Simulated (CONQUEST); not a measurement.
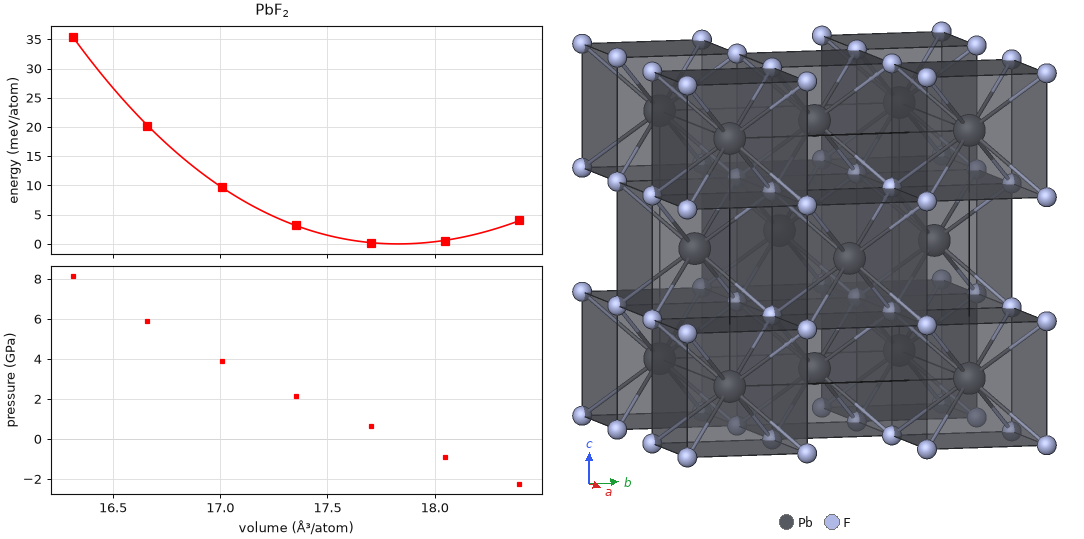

The plot gives the computed energy and pressure against volume for PbF₂, space group Fm-3m (No. 225). The conventional cell is drawn beside the plot.

Cell as given: a = 4.191 Å, b = 4.191 Å, c = 5.927 Å, α = 90.00°, β = 90.00°, γ = 90.00°; 6 atoms.

Calculation (CONQUEST 1.3): DFT in numerical atomic orbitals with pseudopotentials, no spin polarisation; energies at scaled volumes of the given cell, shape and fractions fixed, counted from the fit's minimum, third-order Birch-Murnaghan fit. Level: PBE.

| setting | value |
| --- | --- |
| k mesh | 5×5×4 |
| occupations | Fermi–Dirac |
| smearing width | 0.1 eV |
| potentials | PseudoDojo NC LDA |
| program settings | basis DZP, grid points 48,48,64 |

### What equilibrium volume and bulk modulus follow from the curve?

A third-order Birch–Murnaghan fit gives V0 = 17.83 Å³/atom, B0 = 75.2 GPa and B′ = 4.3.

### What does the pressure do across the range?

It falls from 8.12 GPa at volume 16.31 Å³/atom to −2.23 GPa at 18.39 Å³/atom, and changes sign near 17.84 Å³/atom.

Note: potential of other functional; spin-orbit coupling left out, heavy elements.

The PBE equation of state behind this took 4 min on one thread of AMD EPYC 9R45 (Zen 5). The host was shared with other jobs.
